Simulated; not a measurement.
Geometry relaxation of FeCo$_{3}$ (part 1 of 2)

FeCo$_{3}$ (4 atoms in the cell), computed with DFT LDA, scalar-relativistic, plane waves, PAW, PAW set soft_1, spin-polarised.

The structure derives from a Materials Project entry. Figures and captions count atoms from 1; the log counts them from 0 in places.

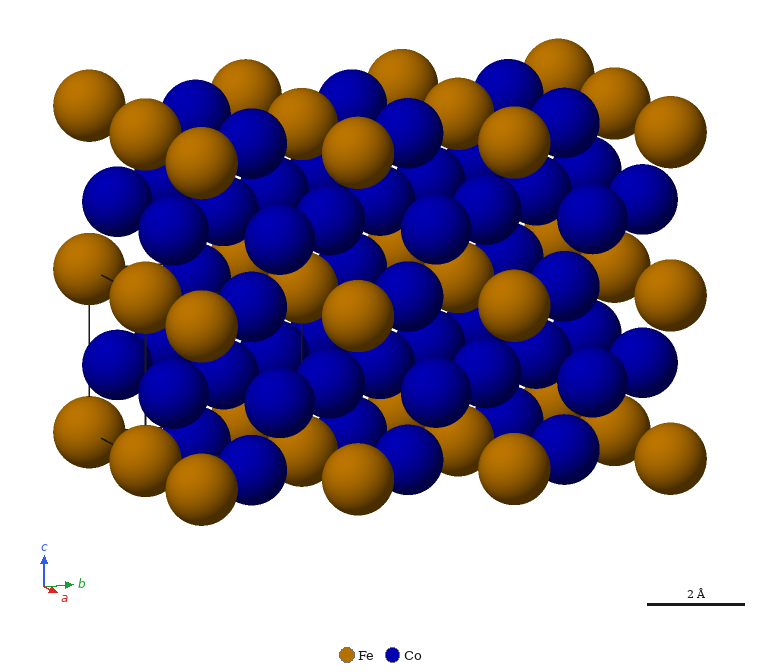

Fig. 1: The starting structure (spheres-only view of the cell of the calculation, repeated 2 × 3 × 2, seen slightly off an axis). An atom can appear more than once, as a periodic image.

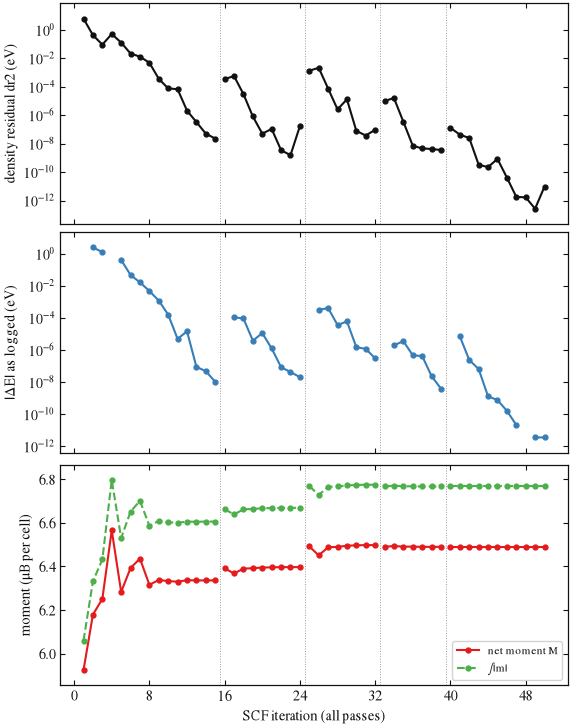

Fig. 2: Convergence of the self-consistent field: density residual dr2, size of the energy change and magnetic moment against the SCF iteration. The dotted lines part the SCF passes of the relaxation: geometry steps, rejected trials and re-solves on a re-selected basis. The 5 passes take 7 to 15 iterations each, 50 in all. The net moment goes from 5.9 to 6.5 μB per cell.

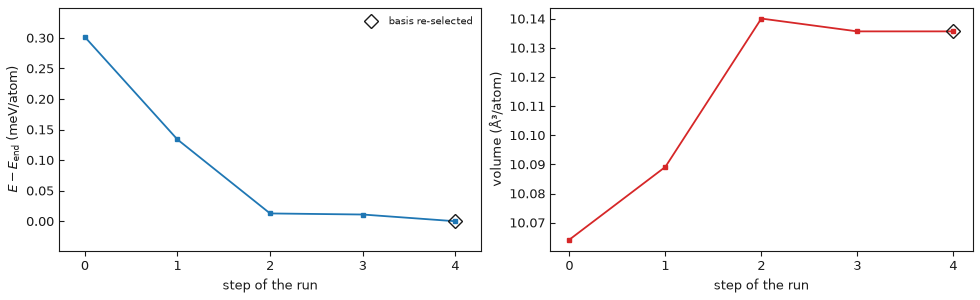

Fig. 3: Progress of the relaxation, step by step (the first geometry is step 0 here and step 1 in the log). After 3 geometry steps the energy has fallen by 0.3 meV per atom. All forces vanish by symmetry, so only the cell relaxes. Pressure: 1.32 GPa at the start and 0.00 GPa at the end. The atoms keep their places relative to the cell (all moves are under 0.005 Å). The volume changes by +0.7 %, with a = b = c 3.427 → 3.435 Å (+0.2 %). Among the contacts that change: Fe1–Co2 2.423 → 2.429 Å, Co2–Co3 2.423 → 2.429 Å. The space group stays Pm-3m (No. 221). A last SCF at the same geometry on a re-selected plane-wave basis shifts the energy by next to nothing (0.0 meV per atom). (Atoms are counted from 1 in the order of the input.)

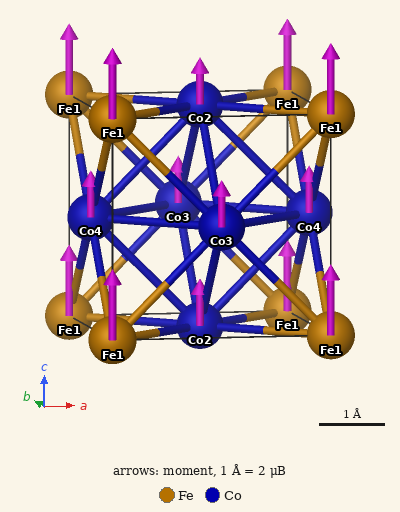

Fig. 4: Magnetic moments of the sites as pink arrows (ball-and-stick view of the cell of the calculation, seen slightly off an axis; atoms are numbered from 1 in the order of the input); small moments hardly show. The run is collinear, so the axis drawn is arbitrary. Site moments: Fe1 (2.21 μB); all 3 Co atoms (1.46 μB). They are counted near the atoms and needn't add up to the moment of the cell.

The input that produced these results follows, with the program's output.

Input
```yaml
crystal:
  lattice:
    - [3.4272511622, 0.0, 0.0]
    - [0.0, 3.4272511622, 0.0]
    - [0.0, 0.0, 3.4272511622]
  atoms:
    - { symbol: Fe, position: [0.0, 0.0, 0.0], spin: 2.34 }
    - { symbol: Co, position: [0.5, 0.5, 0.0], spin: 1.47 }
    - { symbol: Co, position: [0.5, 0.0, 0.5], spin: 1.47 }
    - { symbol: Co, position: [0.0, 0.5, 0.5], spin: 1.47 }
basis:
  ecutwfc: 520.0
kpoints:
  mp_grid: { grid: [12, 12, 12] }
hamiltonian:
  xc: lda
  pseudopotentials: { kind: paw, paw: { folder: soft_1 } }
scf:
  occupations: { method: gaussian, width: 0.1 }
output:
  forces: true
  stress: true
  eigenvalues: true
  populations: true
magnetization:
  spin_polarized: true
relax:
  adjacent_minimum: "off"
  f_tol: 0.005
  max_steps: 80
  cell: { stress_tol: 0.05 }
```

Command:
```bash
dft run input.yaml --threads 4 --pin off --max-ram 8192MiB --backend cpu --events-out ev --progress --plain --runs-dir out
```

Output
```
Warning: [file] the record states the generating functional pbe (its physics header spells it `PBE`), which answers neither for hamiltonian.xc's functional nor for the lda family's — results may be inconsistent (PPs are generated against a specific XC)
Warning: [file] the record states the generating functional pbe (its physics header spells it `PBE`), which answers neither for hamiltonian.xc's functional nor for the lda family's — results may be inconsistent (PPs are generated against a specific XC)
Engine: dft, aarch64-unknown-linux-gnu
Pseudopotentials: kind: paw
Pseudopotential: Fe, paw, valence charge 16, recommended cutoff 420 eV (normal), [file]
Pseudopotential: Co, paw, valence charge 17, recommended cutoff 420 eV (normal), [file]
Functional definition: SPW92
  exchange = slater_x
  correlation = pw_c
Crystal: 4 atoms, lattice volume = 40.257 Å³
Basis set: ecut = 520 eV, 1045 PW (Γ)
Bands: 45, of which v1, the nominal top of the filled ones, is band 34 counted from 1 (33 counted from 0)
Symmetry: 48 space group operations
Space group: Pm-3m (ITA 221), of the structure as read, at distance tolerance 3.4e-5 Å
Magnetic group: BNS 221.92 (UNI 1594), of the structure as read, at distance tolerance 3.4e-5 Å
k-points: 84 of 1728
Non-local potential: Fe, projectors of the file, l = 0: 3, l = 1: 2, l = 2: 3, l = 3: 1
Non-local potential: Co, projectors of the file, l = 0: 3, l = 1: 2, l = 2: 3, l = 3: 1
PAW form: soft (Blöchl's): semilocal exchange-correlation on the pseudo side does not see the compensation charge
PAW frozen core: Fe, regenerated for the run's functional, and the local potential with it (the file was generated under x = pbe(κ = 0.804, μ = 0.2195149727645171), c = pbe(β = 0.06672455060314922))
PAW frozen core: Co, regenerated for the run's functional, and the local potential with it (the file was generated under x = pbe(κ = 0.804, μ = 0.2195149727645171), c = pbe(β = 0.06672455060314922))
PAW one-centre angular grid: Fe, 590 points (default); XC on 64 Gauss nodes
PAW one-centre angular grid: Co, 590 points (default); XC on 64 Gauss nodes
Initial density: superposition of atomic densities (chi_scale 0.1, normalization cell)
Starting moments: Σ|m| = 6.75 μB on 4 of 4 sites
Initial wavefunctions: pseudopotential atomic-orbital guess
Functional: x = slater, c = lda
SCF iter   1: F=—  HF=-19607.233865 eV  |F-HF|=—  |Δ(HF+E_count)|=         —  Δρ=8.63e-2 (↑7.17e-2 ↓8.63e-2)  dr2=6.26e0  dr2_m=1.15e-1  M=5.925 μB ∫|m|=6.060 μB  β_m=0.30  ethr=3.10e-3  ⟨swp⟩=5.5  Hψ=24883  notcnv=0  defer=87
Mixer restart at iter 1: flushing history
preconditioner: auto → Kerker (q_TF=auto, 2.970 Å⁻¹)  [metal: Δε(μ)=0.001 eV  Ē_g=8.758 eV  σ=0.100 eV  W_gap=0.01  n_scr=18 (ndim 8)  ℏωp=34.6 eV  f_vac=0.000  D(μ)=7.87/eV (n_scr^D=146)]
spin=Collinear: Kerker preconditioning applied to the charge; magnetization (m = ρ↑ − ρ↓) channel mixes plain (no charge-response kernel on spin).
SCF iter   2: F=—  HF=-19604.724071 eV  |F-HF|=—  |Δ(HF+E_count)|=    2.51e0  Δρ=3.32e-2 (↑2.01e-2 ↓3.32e-2)  dr2=4.35e-1  dr2_m=1.45e-1  M=6.179 μB ∫|m|=6.332 μB  β_m=0.33  ethr=3.10e-3  ⟨swp⟩=3.1  Hψ=14037  notcnv=0  defer=642
SCF iter   3: F=—  HF=-19606.008550 eV  |F-HF|=—  |Δ(HF+E_count)|=    1.28e0  Δρ=2.60e-2 (↑2.60e-2 ↓1.41e-2)  dr2=9.36e-2  dr2_m=9.84e-2  M=6.251 μB ∫|m|=6.432 μB  β_m=0.67  ethr=6.49e-4  ⟨swp⟩=2.1  Hψ=9230  notcnv=0  defer=643
SCF iter   4: F=—  HF=-19607.765548 eV  |F-HF|=—  |Δ(HF+E_count)|=         —  Δρ=4.26e-2 (↑4.26e-2 ↓1.34e-2)  dr2=5.20e-1  dr2_m=1.43e-1  M=6.566 μB ∫|m|=6.797 μB  β_m=0.67  ethr=1.40e-4  ⟨swp⟩=2.9  Hψ=13196  notcnv=0  defer=643
Mixer restart at iter 4: flushing history
SCF iter   5: F=—  HF=-19608.179116 eV  |F-HF|=—  |Δ(HF+E_count)|=   4.14e-1  Δρ=1.45e-2 (↑1.45e-2 ↓1.09e-2)  dr2=1.30e-1  dr2_m=6.80e-3  M=6.283 μB ∫|m|=6.530 μB  β_m=0.57  ethr=1.40e-4  ⟨swp⟩=3.0  Hψ=16982  notcnv=0  defer=644
SCF iter   6: F=—  HF=-19608.130951 eV  |F-HF|=—  |Δ(HF+E_count)|=   4.82e-2  Δρ=5.81e-3 (↑5.81e-3 ↓2.84e-3)  dr2=2.20e-2  dr2_m=1.01e-3  M=6.393 μB ∫|m|=6.652 μB  β_m=0.73  ethr=1.40e-4  ⟨swp⟩=2.8  Hψ=14982  notcnv=0  defer=643
SCF iter   7: F=—  HF=-19608.147581 eV  |F-HF|=—  |Δ(HF+E_count)|=   1.66e-2  Δρ=6.08e-3 (↑6.08e-3 ↓2.62e-3)  dr2=1.33e-2  dr2_m=4.20e-3  M=6.436 μB ∫|m|=6.701 μB  β_m=0.64  ethr=3.29e-5  ⟨swp⟩=2.1  Hψ=11073  notcnv=0  defer=643
SCF iter   8: F=—  HF=-19608.152414 eV  |F-HF|=—  |Δ(HF+E_count)|=   4.83e-3  Δρ=6.11e-3 (↑6.11e-3 ↓2.02e-3)  dr2=4.96e-3  dr2_m=5.11e-3  M=6.316 μB ∫|m|=6.587 μB  β_m=0.65  ethr=1.98e-5  ⟨swp⟩=2.0  Hψ=13811  notcnv=0  defer=644
SCF iter   9: F=—  HF=-19608.151196 eV  |F-HF|=—  |Δ(HF+E_count)|=   1.22e-3  Δρ=2.25e-3 (↑2.25e-3 ↓1.11e-3)  dr2=3.66e-4  dr2_m=9.10e-4  M=6.338 μB ∫|m|=6.609 μB  β_m=0.83  ethr=7.40e-6  ⟨swp⟩=2.0  Hψ=9784  notcnv=0  defer=643
SCF iter  10: F=—  HF=-19608.151358 eV  |F-HF|=—  |Δ(HF+E_count)|=   1.62e-4  Δρ=1.11e-3 (↑1.11e-3 ↓5.91e-4)  dr2=7.78e-5  dr2_m=2.47e-4  M=6.333 μB ∫|m|=6.603 μB  β_m=0.91  ethr=5.47e-7  ⟨swp⟩=2.0  Hψ=10556  notcnv=0  defer=643
SCF iter  11: F=—  HF=-19608.151363 eV  |F-HF|=—  |Δ(HF+E_count)|=   4.99e-6  Δρ=5.98e-4 (↑5.98e-4 ↓3.13e-4)  dr2=6.81e-5  dr2_m=6.25e-5  M=6.330 μB ∫|m|=6.600 μB  β_m=0.96  ethr=1.16e-7  ⟨swp⟩=2.1  Hψ=11038  notcnv=0  defer=643
SCF iter  12: F=—  HF=-19608.151348 eV  |F-HF|=—  |Δ(HF+E_count)|=   1.50e-5  Δρ=7.53e-5 (↑5.52e-5 ↓7.53e-5)  dr2=2.11e-6  dr2_m=1.08e-6  M=6.337 μB ∫|m|=6.606 μB  β_m=0.86  ethr=1.02e-7  ⟨swp⟩=2.0  Hψ=10970  notcnv=0  defer=643
SCF iter  13: F=—  HF=-19608.151348 eV  |F-HF|=—  |Δ(HF+E_count)|=   9.05e-8  Δρ=2.50e-5 (↑1.02e-5 ↓2.50e-5)  dr2=3.32e-7  dr2_m=2.42e-8  M=6.336 μB ∫|m|=6.605 μB  β_m=0.93  ethr=3.15e-9  ⟨swp⟩=2.0  Hψ=9943  notcnv=0  defer=643
SCF iter  14: F=—  HF=-19608.151348 eV  |F-HF|=—  |Δ(HF+E_count)|=   4.88e-8  Δρ=1.31e-5 (↑4.53e-6 ↓1.31e-5)  dr2=5.09e-8  dr2_m=2.12e-8  M=6.336 μB ∫|m|=6.606 μB  β_m=0.96  ethr=4.95e-10  ⟨swp⟩=2.2  Hψ=10689  notcnv=0  defer=643
SCF iter  15: F=-19608.151348 eV  HF=-19608.151348 eV  |F-HF|=1.88e-8  |Δ(HF+E_count)|=   1.06e-8  Δρ=6.04e-6 (↑2.88e-6 ↓6.04e-6)  dr2=2.29e-8  dr2_m=1.13e-9  M=6.336 μB ∫|m|=6.606 μB  ethr=7.60e-11  ⟨swp⟩=7.9  Hψ=30185  notcnv=0
SCF 1 converged in 15 iterations: F = -19608.151348 eV  dr2 = 2.29e-8
  greatest PAW one-centre occupation: 1.002 electrons in one spin orbital (limit 2), on the Co atom at site 3 (counted from 0), in its partial waves of l = 1
relax step   1: F+E_penalty+E_count = -19608.15134774 eV  Δ(F+E_penalty+E_count) = +0.000e0 eV  max|allowed force component| = 4.122e-29 eV/Å  Δτ_max = 0.0000 Å  P = +1.315 GPa  Ω = 40.257 Å³  (15 SCF iters, dr2 threshold 1.00e-7 eV, accepted)
Crystal: 4 atoms, lattice volume = 40.357 Å³
Initial density: handed on by an earlier stage of this run
Starting moments: Σ|m| = 6.75 μB on 4 of 4 sites; this step starts from the density that it was given
Initial wavefunctions: those handed on with the density
iter 1 solved again at ethr=4.98e-7 eV; its pass at ethr=3.10e-3 eV (dr2=3.34e-4 eV) is discarded
SCF iter   1: F=—  HF=-19608.152214 eV  |F-HF|=—  |Δ(HF+E_count)|=         —  Δρ=2.62e-3 (↑2.62e-3 ↓1.56e-3)  dr2=3.53e-4  dr2_m=1.59e-3  M=6.391 μB ∫|m|=6.662 μB  β_m=0.65  ethr=4.98e-7  ⟨swp⟩=2.0  Hψ=30476  notcnv=0
preconditioner: auto → none  [metal: Δε(μ)=0.010 eV  Ē_g=9.031 eV  σ=0.100 eV  W_gap=0.05  n_scr=6 (ndim 8)  ℏωp=34.6 eV  f_vac=0.000  D(μ)=6.50/eV (n_scr^D=92)]
SCF iter   2: F=—  HF=-19608.152103 eV  |F-HF|=—  |Δ(HF+E_count)|=   1.11e-4  Δρ=9.96e-4 (↑9.96e-4 ↓6.30e-4)  dr2=5.72e-4  dr2_m=2.10e-5  M=6.368 μB ∫|m|=6.639 μB  β_m=0.41  ethr=4.98e-7  ⟨swp⟩=2.0  Hψ=12950  notcnv=0
SCF iter   3: F=—  HF=-19608.152010 eV  |F-HF|=—  |Δ(HF+E_count)|=   9.35e-5  Δρ=1.07e-3 (↑1.07e-3 ↓7.42e-4)  dr2=3.07e-5  dr2_m=3.01e-4  M=6.390 μB ∫|m|=6.662 μB  β_m=0.50  ethr=4.98e-7  ⟨swp⟩=2.0  Hψ=12706  notcnv=0
SCF iter   4: F=—  HF=-19608.152006 eV  |F-HF|=—  |Δ(HF+E_count)|=   3.88e-6  Δρ=3.99e-4 (↑3.99e-4 ↓3.53e-4)  dr2=8.20e-7  dr2_m=5.19e-5  M=6.392 μB ∫|m|=6.664 μB  β_m=0.65  ethr=4.59e-8  ⟨swp⟩=1.6  Hψ=8776  notcnv=0
SCF iter   5: F=—  HF=-19608.152017 eV  |F-HF|=—  |Δ(HF+E_count)|=   1.15e-5  Δρ=1.05e-4 (↑1.05e-4 ↓9.26e-5)  dr2=5.10e-8  dr2_m=3.60e-6  M=6.395 μB ∫|m|=6.667 μB  β_m=0.60  ethr=1.22e-9  ⟨swp⟩=2.0  Hψ=12934  notcnv=0
SCF iter   6: F=—  HF=-19608.152019 eV  |F-HF|=—  |Δ(HF+E_count)|=   1.27e-6  Δρ=1.80e-5 (↑1.45e-5 ↓1.80e-5)  dr2=1.09e-7  dr2_m=6.84e-8  M=6.396 μB ∫|m|=6.668 μB  β_m=0.50  ethr=7.61e-11  ⟨swp⟩=2.1  Hψ=13019  notcnv=0
SCF iter   7: F=—  HF=-19608.152019 eV  |F-HF|=—  |Δ(HF+E_count)|=   8.71e-8  Δρ=4.56e-6 (↑2.65e-6 ↓4.56e-6)  dr2=3.48e-9  dr2_m=4.46e-9  M=6.397 μB ∫|m|=6.669 μB  β_m=0.75  ethr=7.61e-11  ⟨swp⟩=2.0  Hψ=11587  notcnv=0
SCF iter   8: F=—  HF=-19608.152019 eV  |F-HF|=—  |Δ(HF+E_count)|=   4.27e-8  Δρ=3.95e-6 (↑2.71e-6 ↓3.95e-6)  dr2=1.56e-9  dr2_m=3.82e-9  M=6.397 μB ∫|m|=6.669 μB  β_m=0.88  ethr=5.19e-12  ⟨swp⟩=2.0  Hψ=12734  notcnv=0
SCF iter   9: F=-19608.152019 eV  HF=-19608.152019 eV  |F-HF|=1.62e-7  |Δ(HF+E_count)|=   2.10e-8  Δρ=1.54e-5 (↑6.70e-6 ↓1.54e-5)  dr2=1.72e-7  dr2_m=1.02e-8  M=6.397 μB ∫|m|=6.669 μB  ethr=2.33e-12  ⟨swp⟩=1.3  Hψ=23244  notcnv=0
SCF 2 converged in 9 iterations: F = -19608.152019 eV  dr2 = 1.72e-7
  greatest PAW one-centre occupation: 1.002 electrons in one spin orbital (limit 2), on the Co atom at site 1 (counted from 0), in its partial waves of l = 1
relax step   2: F+E_penalty+E_count = -19608.15201851 eV  Δ(F+E_penalty+E_count) = -6.708e-4 eV  max|allowed force component| = 7.297e-30 eV/Å  Δτ_max = 0.0000 Å  P = +0.880 GPa  Ω = 40.357 Å³  energy of the carried Pulay correction = -1.524e-5 eV  (9 SCF iters, dr2 threshold 4.00e-7 eV, accepted)
Crystal: 4 atoms, lattice volume = 40.560 Å³
iter 1 solved again at ethr=1.95e-6 eV; its pass at ethr=3.10e-3 eV (dr2=1.30e-3 eV) is discarded
```

Run time: a run of the LDA cell relaxation behind this (4 atoms in its input) needed 57 s on 4 threads of Arm Neoverse V1, with a peak memory of 0.62 GiB. The host was shared, so the time is rough. The program was a development build.
